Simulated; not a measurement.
# Which axis? Three views of Y₅Sn₃

Y₅Sn₃ in the hexagonal space group P6₃/mcm; a = 8.958 Å and c = 6.594 Å. The picture shows the structure after relaxing cell and atoms with r²SCAN.

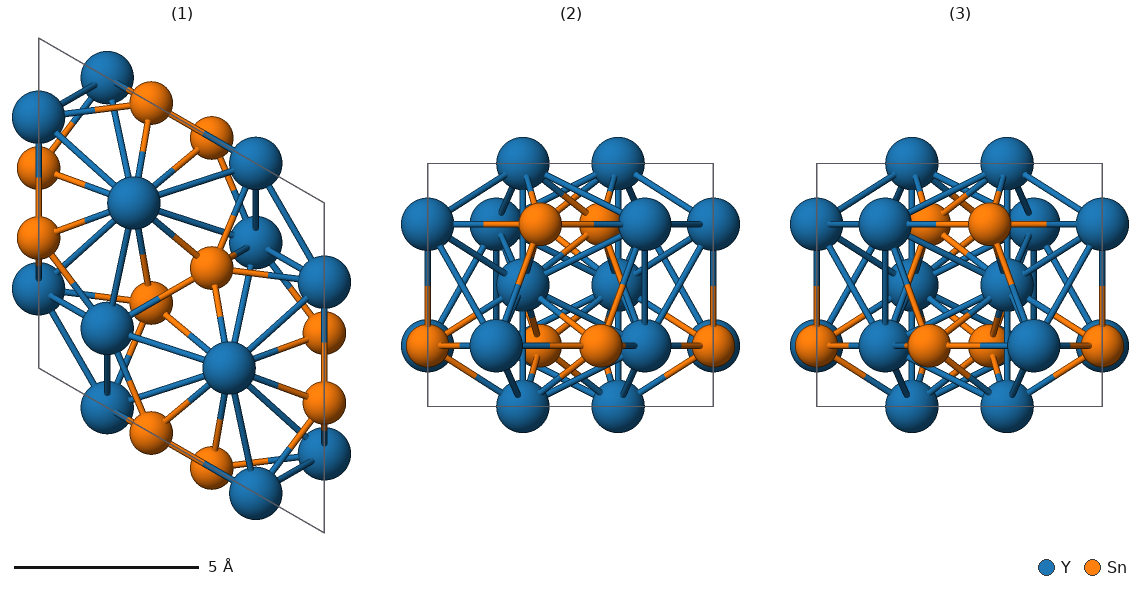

**Which panel looks down c?** Panel (1). Down c the outline of a hexagonal cell is a rhombus with angles of 60° and 120°, 8.96 Å on a side. The other two show rectangles of 7.76 by 6.59 Å, since a and b make an angle of 120° and so one of them is seen foreshortened.

Atoms that lie behind one another merge in such a view: the 26 balls drawn show at 18 places down a, 18 places down b and 22 places down c.

Whether Y₅Sn₃ takes this structure at room conditions isn't tested here.

Cost of the run (cell relaxation, r2SCAN, Y5Sn3, 16 atoms, k-mesh 5×5×6, cutoff 500 eV): 2 min of wall time on 4 threads of Arm Neoverse V1, shared host.
